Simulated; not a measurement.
Field-gradient calculation of MgFeCo₃O₈ (part 1 of 2)

MgFeCo₃O₈ (C2/m, 13 atoms in the cell), computed with DFT, PBE, plane-wave PAW, default files, scalar-relativistic, spin-polarised.

The structure derives from a Materials Project entry. Figures and captions count atoms from 1; the log counts them from 0 in places.

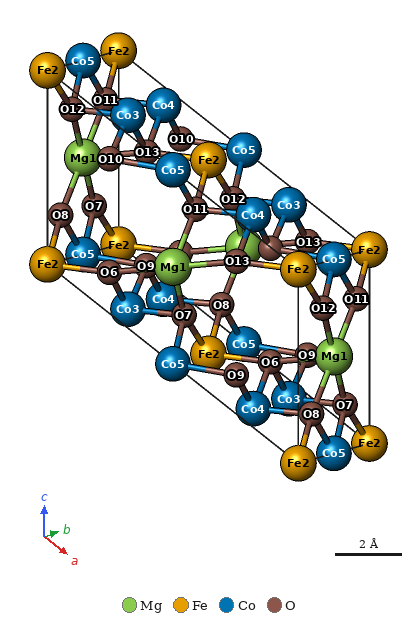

Figure 1. The structure as given in the input (ball-and-stick view of the cell 2 times as large as that of the calculation, set on its symmetry axes, seen slightly off an axis; atoms are numbered from 1 in the order of the input). Near neighbours in the crystal (not all of them lie inside the picture): Mg has 6 O at 2.13 to 2.14 Å; Fe has 6 O at 2.04 to 2.06 Å; Co has 6 O at 1.86 to 2.12 Å; O has 2 Co at 1.90 to 1.93 Å, 1 Fe at 2.04 to 2.06 Å and 1 Mg at 2.13 to 2.14 Å; O has 3 Co at 1.86 to 2.12 Å.

**The input**
```yaml
crystal:
  lattice:
    - [5.0685276923, -2.8630558177, 0.0]
    - [5.0685276923, 2.8630558177, 0.0]
    - [-3.4160485598, 0.0, 4.9230174457]
  atoms:
    - { symbol: Mg, position: [0.5, 0.5, 0.5] }
    - { symbol: Fe, position: [0.0, 0.0, 0.0], spin: 3.0 }
    - { symbol: Co, position: [0.0, 0.5, 0.0], spin: 2.0 }
    - { symbol: Co, position: [0.5, 0.0, 0.0], spin: 2.0 }
    - { symbol: Co, position: [0.5, 0.5, 0.0], spin: 2.0 }
    - { symbol: O, position: [0.2465715, 0.2465715, 0.211738] }
    - { symbol: O, position: [0.241637, 0.713643, 0.204091] }
    - { symbol: O, position: [0.713643, 0.241637, 0.204091] }
    - { symbol: O, position: [0.752371, 0.752371, 0.20152] }
    - { symbol: O, position: [0.247629, 0.247629, 0.79848] }
    - { symbol: O, position: [0.286357, 0.758363, 0.795909] }
    - { symbol: O, position: [0.758363, 0.286357, 0.795909] }
    - { symbol: O, position: [0.7534285, 0.7534285, 0.788262] }
magnetization:
  spin_polarized: true
kpoints:
  mp_grid: { grid: [7, 7, 6] }
scf:
  occupations: { method: fermi_dirac, width: 0.05 }
hamiltonian:
  xc: pbe
  pseudopotentials: { kind: paw }
output:
  forces: true
  stress: true
  populations: true
  efg:
    quadrupole_moments_barn: { Mg: 0.1994, Fe: 0.16, Co: 0.42, O: -0.02558 }
    contact_densities: true
```

Command:
```bash
dft run input.yaml --threads 1 --pin off --max-ram 3072MiB --backend cpu --events-out ev --progress --plain --runs-dir out
```

**The program's output**
```
Engine: dft, aarch64-unknown-linux-gnu
Pseudopotentials: kind: paw
Pseudopotential: Mg, paw, valence charge 10, recommended cutoff 420 eV (normal), Mg.paw
Pseudopotential: Fe, paw, valence charge 16, recommended cutoff 420 eV (normal), Fe.paw
Pseudopotential: Co, paw, valence charge 17, recommended cutoff 420 eV (normal), Co.paw
Pseudopotential: O, paw, valence charge 6, recommended cutoff 420 eV (normal), O.paw
Functional definition: PBE
  parameter kappa = 0.804
  parameter beta = 0.06672455060314922
  exchange = pbe_x(kappa = kappa, mu = beta*pi^2/3)
  correlation = pbe_c(beta = beta)
Crystal: 13 atoms, lattice volume = 142.881 Å³
Basis set: ecut = 420 eV, 2787 PW (Γ), exchange–correlation on 80×80×90 points (8 copies of the dense FFT grid, shifted against one another)
Bands: 81, of which v1, the nominal top of the filled ones, is band 63 counted from 1 (62 counted from 0)
Symmetry: 4 space group operations
Space group: C2/m (ITA 12), of the structure as read, at distance tolerance 5.2e-5 Å
Magnetic group: BNS 12.58 (UNI 65), of the structure as read, at distance tolerance 5.2e-5 Å
k-points: 88 of 294
Non-local potential: Mg, projectors of the file, l = 0: 3, l = 1: 2, l = 2: 1
Non-local potential: Fe, projectors of the file, l = 0: 3, l = 1: 2, l = 2: 3, l = 3: 1
Non-local potential: Co, projectors of the file, l = 0: 3, l = 1: 2, l = 2: 3, l = 3: 1
Non-local potential: O, projectors of the file, l = 0: 2, l = 1: 2, l = 2: 1
PAW form: soft (Blöchl's): semilocal exchange-correlation on the pseudo side does not see the compensation charge
PAW one-centre angular grid: Mg, 110 points (default); XC on 64 Gauss nodes
PAW one-centre angular grid: Fe, 590 points (default); XC on 64 Gauss nodes
PAW one-centre angular grid: Co, 590 points (default); XC on 64 Gauss nodes
PAW one-centre angular grid: O, 110 points (default); XC on 64 Gauss nodes
Initial density: superposition of atomic densities (chi_scale 0.1, normalization cell, long waves kept (reshape's long-wave potential 0.10 eV rms))
Starting moments: Σ|m| = 9 μB on 4 of 13 sites
Initial wavefunctions: pseudopotential atomic-orbital guess
Functional: x = pbe(κ = 0.804, μ = 0.2195149727645171), c = pbe(β = 0.06672455060314922)
SCF iter   1: F=—  HF=-26315.982119 eV  |F-HF|=—  |Δ(HF+E_count)|=         —  Δρ=1.47e-1 (↑7.56e-2 ↓1.47e-1)  dr2=2.74e1  dr2_m=1.06e1  M=5.825 μB ∫|m|=5.847 μB  β_m=0.30  ethr=3.10e-3  ⟨swp⟩=6.2  Hψ=52052  notcnv=0  defer=53
Mixer restart at iter 1: flushing history
preconditioner: auto → Kerker (q_TF=auto, 2.668 Å⁻¹)  [metal: Δε(μ)=0.002 eV  Ē_g=11.501 eV  σ=0.050 eV  W_gap=0.01  n_scr=58 (ndim 8)  ℏωp=28.6 eV  f_vac=0.111  D(μ)=13.12/eV (n_scr^D=168)]
spin=Collinear: Kerker preconditioning applied to the charge; magnetization (m = ρ↑ − ρ↓) channel mixes plain (no charge-response kernel on spin).
SCF iter   2: F=—  HF=-26318.461168 eV  |F-HF|=—  |Δ(HF+E_count)|=    2.48e0  Δρ=8.26e-2 (↑6.89e-2 ↓8.26e-2)  dr2=4.92e0  dr2_m=6.33e0  M=5.963 μB ∫|m|=6.002 μB  β_m=0.47  ethr=3.10e-3  ⟨swp⟩=3.0  Hψ=29777  notcnv=0  defer=1583
SCF iter   3: F=—  HF=-26318.772047 eV  |F-HF|=—  |Δ(HF+E_count)|=   3.11e-1  Δρ=5.09e-2 (↑2.43e-2 ↓5.09e-2)  dr2=4.15e0  dr2_m=1.42e0  M=5.782 μB ∫|m|=5.828 μB  β_m=0.53  ethr=3.10e-3  ⟨swp⟩=2.2  Hψ=20096  notcnv=0  defer=1582
SCF iter   4: F=—  HF=-26318.572843 eV  |F-HF|=—  |Δ(HF+E_count)|=   1.99e-1  Δρ=1.51e-2 (↑1.03e-2 ↓1.51e-2)  dr2=7.80e-1  dr2_m=2.81e-2  M=5.927 μB ∫|m|=5.978 μB  β_m=0.61  ethr=3.10e-3  ⟨swp⟩=2.1  Hψ=21270  notcnv=0  defer=1577
SCF iter   5: F=—  HF=-26318.619510 eV  |F-HF|=—  |Δ(HF+E_count)|=   4.67e-2  Δρ=8.83e-3 (↑8.83e-3 ↓4.92e-3)  dr2=4.13e-1  dr2_m=1.70e-2  M=5.704 μB ∫|m|=5.768 μB  β_m=0.73  ethr=6.24e-4  ⟨swp⟩=2.3  Hψ=21449  notcnv=0  defer=1572
SCF iter   6: F=—  HF=-26318.597866 eV  |F-HF|=—  |Δ(HF+E_count)|=   2.16e-2  Δρ=6.43e-3 (↑6.43e-3 ↓6.28e-3)  dr2=1.55e-1  dr2_m=3.12e-2  M=6.043 μB ∫|m|=6.095 μB  β_m=0.69  ethr=3.30e-4  ⟨swp⟩=2.9  Hψ=21214  notcnv=0  defer=1572
SCF iter   7: F=—  HF=-26318.591862 eV  |F-HF|=—  |Δ(HF+E_count)|=         —  Δρ=3.47e-3 (↑3.47e-3 ↓2.23e-3)  dr2=6.41e-2  dr2_m=3.41e-3  M=5.963 μB ∫|m|=6.023 μB  β_m=0.69  ethr=1.24e-4  ⟨swp⟩=2.4  Hψ=20848  notcnv=0  defer=1572
Mixer restart at iter 7: flushing history
SCF iter   8: F=—  HF=-26318.592057 eV  |F-HF|=—  |Δ(HF+E_count)|=   1.95e-4  Δρ=2.79e-3 (↑2.02e-3 ↓2.79e-3)  dr2=3.68e-2  dr2_m=2.03e-3  M=5.878 μB ∫|m|=5.943 μB  β_m=0.69  ethr=5.13e-5  ⟨swp⟩=2.0  Hψ=24018  notcnv=0  defer=1572
SCF iter   9: F=—  HF=-26318.594666 eV  |F-HF|=—  |Δ(HF+E_count)|=   2.61e-3  Δρ=1.43e-3 (↑1.43e-3 ↓1.27e-3)  dr2=2.09e-2  dr2_m=4.05e-4  M=5.924 μB ∫|m|=5.986 μB  β_m=0.72  ethr=2.94e-5  ⟨swp⟩=2.0  Hψ=25153  notcnv=0  defer=1572
SCF iter  10: F=—  HF=-26318.597023 eV  |F-HF|=—  |Δ(HF+E_count)|=   2.36e-3  Δρ=1.36e-3 (↑8.16e-4 ↓1.36e-3)  dr2=1.08e-2  dr2_m=2.67e-4  M=5.877 μB ∫|m|=5.941 μB  β_m=0.72  ethr=1.67e-5  ⟨swp⟩=2.0  Hψ=24997  notcnv=0  defer=1572
SCF iter  11: F=—  HF=-26318.597699 eV  |F-HF|=—  |Δ(HF+E_count)|=   6.76e-4  Δρ=1.64e-3 (↑8.60e-4 ↓1.64e-3)  dr2=5.81e-3  dr2_m=3.49e-4  M=5.890 μB ∫|m|=5.953 μB  β_m=0.68  ethr=8.61e-6  ⟨swp⟩=2.0  Hψ=26214  notcnv=0  defer=1572
SCF iter  12: F=—  HF=-26318.597792 eV  |F-HF|=—  |Δ(HF+E_count)|=   9.29e-5  Δρ=1.14e-3 (↑6.42e-4 ↓1.14e-3)  dr2=2.52e-3  dr2_m=3.83e-4  M=5.912 μB ∫|m|=5.974 μB  β_m=0.84  ethr=4.64e-6  ⟨swp⟩=2.0  Hψ=18594  notcnv=0  defer=1572
SCF iter  13: F=—  HF=-26318.598277 eV  |F-HF|=—  |Δ(HF+E_count)|=   4.85e-4  Δρ=7.46e-4 (↑4.00e-4 ↓7.46e-4)  dr2=1.12e-3  dr2_m=8.53e-5  M=5.894 μB ∫|m|=5.957 μB  β_m=0.65  ethr=2.02e-6  ⟨swp⟩=2.0  Hψ=27019  notcnv=0  defer=1572
SCF iter  14: F=—  HF=-26318.598139 eV  |F-HF|=—  |Δ(HF+E_count)|=   1.38e-4  Δρ=1.59e-4 (↑6.84e-5 ↓1.59e-4)  dr2=4.49e-5  dr2_m=7.67e-6  M=5.900 μB ∫|m|=5.963 μB  β_m=0.74  ethr=8.97e-7  ⟨swp⟩=2.0  Hψ=24346  notcnv=0  defer=1572
SCF iter  15: F=—  HF=-26318.598209 eV  |F-HF|=—  |Δ(HF+E_count)|=   7.04e-5  Δρ=7.58e-5 (↑7.58e-5 ↓6.56e-5)  dr2=1.46e-5  dr2_m=3.29e-6  M=5.896 μB ∫|m|=5.959 μB  β_m=0.87  ethr=3.59e-8  ⟨swp⟩=2.0  Hψ=20217  notcnv=0  defer=1572
SCF iter  16: F=—  HF=-26318.598211 eV  |F-HF|=—  |Δ(HF+E_count)|=   1.17e-6  Δρ=3.40e-5 (↑3.11e-5 ↓3.40e-5)  dr2=2.97e-6  dr2_m=7.42e-7  M=5.897 μB ∫|m|=5.960 μB  β_m=0.94  ethr=1.17e-8  ⟨swp⟩=1.5  Hψ=15768  notcnv=0  defer=1572
SCF iter  17: F=—  HF=-26319.347665 eV  |F-HF|=—  |Δ(HF+E_count)|=         —  Δρ=6.36e-2 (↑6.31e-2 ↓6.36e-2)  dr2=4.33e-3  dr2_m=5.25e0  M=3.046 μB ∫|m|=5.490 μB  β_m=1.00  ethr=2.38e-9  ⟨swp⟩=2.0  Hψ=19607  notcnv=0  defer=1572
Mixer restart at iter 17: flushing history
SCF iter  18: F=—  HF=-26318.615114 eV  |F-HF|=—  |Δ(HF+E_count)|=   7.33e-1  Δρ=5.30e-3 (↑4.08e-3 ↓5.30e-3)  dr2=8.12e-3  dr2_m=2.77e-2  M=3.010 μB ∫|m|=5.646 μB  β_m=0.94  ethr=4.00e-5  ⟨swp⟩=2.3  Hψ=27032  notcnv=0  defer=1572
SCF iter  19: F=—  HF=-26318.616367 eV  |F-HF|=—  |Δ(HF+E_count)|=   1.25e-3  Δρ=3.50e-3 (↑3.50e-3 ↓1.46e-3)  dr2=5.88e-3  dr2_m=6.42e-3  M=3.005 μB ∫|m|=5.722 μB  β_m=0.97  ethr=6.50e-6  ⟨swp⟩=2.0  Hψ=26928  notcnv=0  defer=1572
SCF iter  20: F=—  HF=-26318.619328 eV  |F-HF|=—  |Δ(HF+E_count)|=   2.96e-3  Δρ=2.26e-3 (↑2.26e-3 ↓2.14e-3)  dr2=1.50e-2  dr2_m=4.07e-4  M=3.004 μB ∫|m|=5.713 μB  β_m=0.82  ethr=4.71e-6  ⟨swp⟩=2.0  Hψ=26932  notcnv=0  defer=1572
SCF iter  21: F=—  HF=-26318.616417 eV  |F-HF|=—  |Δ(HF+E_count)|=   2.91e-3  Δρ=1.03e-3 (↑1.03e-3 ↓6.03e-4)  dr2=1.66e-3  dr2_m=4.50e-4  M=3.004 μB ∫|m|=5.751 μB  β_m=0.91  ethr=4.71e-6  ⟨swp⟩=2.0  Hψ=26928  notcnv=0  defer=1572
SCF iter  22: F=—  HF=-26318.616640 eV  |F-HF|=—  |Δ(HF+E_count)|=   2.22e-4  Δρ=6.31e-4 (↑5.57e-4 ↓6.31e-4)  dr2=1.06e-3  dr2_m=2.31e-5  M=3.004 μB ∫|m|=5.745 μB  β_m=0.72  ethr=1.33e-6  ⟨swp⟩=2.0  Hψ=26049  notcnv=0  defer=1572
SCF iter  23: F=—  HF=-26318.616428 eV  |F-HF|=—  |Δ(HF+E_count)|=   2.12e-4  Δρ=2.92e-4 (↑2.92e-4 ↓9.96e-5)  dr2=8.03e-5  dr2_m=2.73e-5  M=3.004 μB ∫|m|=5.744 μB  β_m=0.79  ethr=8.49e-7  ⟨swp⟩=2.0  Hψ=25991  notcnv=0  defer=1572
SCF iter  24: F=—  HF=-26318.616461 eV  |F-HF|=—  |Δ(HF+E_count)|=   3.31e-5  Δρ=2.36e-4 (↑2.36e-4 ↓1.54e-4)  dr2=1.37e-4  dr2_m=4.27e-6  M=3.004 μB ∫|m|=5.743 μB  β_m=0.79  ethr=6.43e-8  ⟨swp⟩=2.0  Hψ=25838  notcnv=0  defer=1572
SCF iter  25: F=—  HF=-26318.616462 eV  |F-HF|=—  |Δ(HF+E_count)|=   9.21e-7  Δρ=1.70e-4 (↑1.70e-4 ↓8.74e-5)  dr2=7.51e-5  dr2_m=3.77e-6  M=3.004 μB ∫|m|=5.742 μB  β_m=0.81  ethr=6.43e-8  ⟨swp⟩=2.0  Hψ=22847  notcnv=0  defer=1572
SCF iter  26: F=—  HF=-26318.616459 eV  |F-HF|=—  |Δ(HF+E_count)|=   3.22e-6  Δρ=4.38e-5 (↑4.38e-5 ↓1.93e-5)  dr2=1.33e-6  dr2_m=1.15e-6  M=3.004 μB ∫|m|=5.744 μB  β_m=0.91  ethr=6.00e-8  ⟨swp⟩=2.0  Hψ=16930  notcnv=0  defer=1572
SCF iter  27: F=—  HF=-26318.616459 eV  |F-HF|=—  |Δ(HF+E_count)|=   1.22e-7  Δρ=1.52e-5 (↑1.52e-5 ↓1.48e-5)  dr2=5.55e-7  dr2_m=8.92e-8  M=3.004 μB ∫|m|=5.744 μB  β_m=0.95  ethr=1.06e-9  ⟨swp⟩=2.0  Hψ=24905  notcnv=0  defer=1572
SCF iter  28: F=—  HF=-26318.616459 eV  |F-HF|=—  |Δ(HF+E_count)|=   1.29e-8  Δρ=7.99e-6 (↑7.99e-6 ↓3.15e-6)  dr2=1.19e-7  dr2_m=2.15e-8  M=3.004 μB ∫|m|=5.744 μB  β_m=0.98  ethr=4.44e-10  ⟨swp⟩=2.4  Hψ=21581  notcnv=0  defer=1572
SCF iter  29: F=—  HF=-26318.616459 eV  |F-HF|=—  |Δ(HF+E_count)|=   2.39e-8  Δρ=4.21e-6 (↑4.21e-6 ↓2.44e-6)  dr2=5.16e-8  dr2_m=2.41e-9  M=3.004 μB ∫|m|=5.744 μB  β_m=0.95  ethr=9.51e-11  ⟨swp⟩=2.3  Hψ=19615  notcnv=0  defer=1572
SCF iter  30: F=—  HF=-26318.616459 eV  |F-HF|=—  |Δ(HF+E_count)|=   1.44e-9  Δρ=8.28e-6 (↑8.28e-6 ↓2.24e-6)  dr2=1.37e-7  dr2_m=1.44e-8  M=3.004 μB ∫|m|=5.744 μB  β_m=0.98  ethr=4.13e-11  ⟨swp⟩=2.0  Hψ=22651  notcnv=0  defer=1572
SCF iter  31: F=-26318.616459 eV  HF=-26318.616459 eV  |F-HF|=6.65e-8  |Δ(HF+E_count)|=   1.52e-9  Δρ=6.12e-6 (↑6.12e-6 ↓1.46e-6)  dr2=7.55e-8  dr2_m=7.63e-9  M=3.004 μB ∫|m|=5.744 μB  ethr=4.13e-11  ⟨swp⟩=9.8  Hψ=48644  notcnv=0
SCF 1 converged in 31 iterations: F = -26318.616459 eV  dr2 = 7.55e-8
  greatest PAW one-centre occupation: 1.002 electrons in one spin orbital (limit 2), on the Fe atom at site 1 (counted from 0), in its partial waves of l = 1
SCF converged after 31 iterations
Magnetization: 3.0039 μB (64.0019 up, 60.9981 down)
Absolute magnetization: 5.7690 μB (∫|ρ↑−ρ↓|, with the PAW one-centre terms)
Spin contamination: 1.4749 ħ² per cell (⟨S²⟩ above its minimum at these occupations)
Per-site moments (μB) at R_I (Å): [(0.007455877974211951, 0.8773662988874863), (3.5478951145069737, 0.8401413332822261), (-0.44090646253786236, 0.7689437533665116), (-0.4409064625378624, 0.7689437533665116), (-0.1989420570739863, 0.7923043538797692), (0.0922626668535816, 0.7945854063150981), (0.0625320302207887, 0.7836814244916417), (0.06253203022078867, 0.7836814244916417), (-0.06647912818209605, 0.7689437533665116), (-0.06647912818209606, 0.7689437533665116), (0.06253203022078861, 0.7836814244916416), (0.06253203022078857, 0.7836814244916416), (0.09226266685358175, 0.794585406315098)]
Free energy (F): -26318.616459 eV
Harris-Foulkes:  -26318.616459 eV  (|F-HF|=6.65e-8)
Internal energy: -26318.548464 eV  (E = F + TS)
E sigma→0 (E₀):  -26318.582461 eV
Entropy (-TS):   -0.067995 eV (-5.230 meV/atom)
Fermi energy:    8.013244 eV
--- Per-component energies (eV) ---
  E_band       = -2036.093372
  E_kinetic    = 3149.646742
  E_local      = -21289.599629  (includes V_loc(G=0)·N_el)
  E_nonlocal   = 2055.135319
  E_hartree    = 8816.841480
  E_xc         = -1204.855096
  E_vxc        = -1545.550203  (∫ρ·V_xc dr)
  E_paw        = -7448.175688  (= ΣΔE_a)
  E_vpaw       = -2039.428828  (= ΣTr[D̂ρ^β])
  E_aug_tail   = 0.019311  (compensation charges beyond the density's cutoff)
  E_ewald      = -10397.560903
  E_smearing   = -0.067995  (= −TS)
  E_closure    = -0.000000  (closes the sum)
  Σ components = -26318.616459   (vs F -26318.616459, Δ=0.00e0)
```

Time and hardware: the run behind this (13 atoms in its input) took 8.1 min on one thread of Arm Neoverse V1, with a peak memory of 2.1 GiB. The host was shared, so the time is rough. The program was a development build.
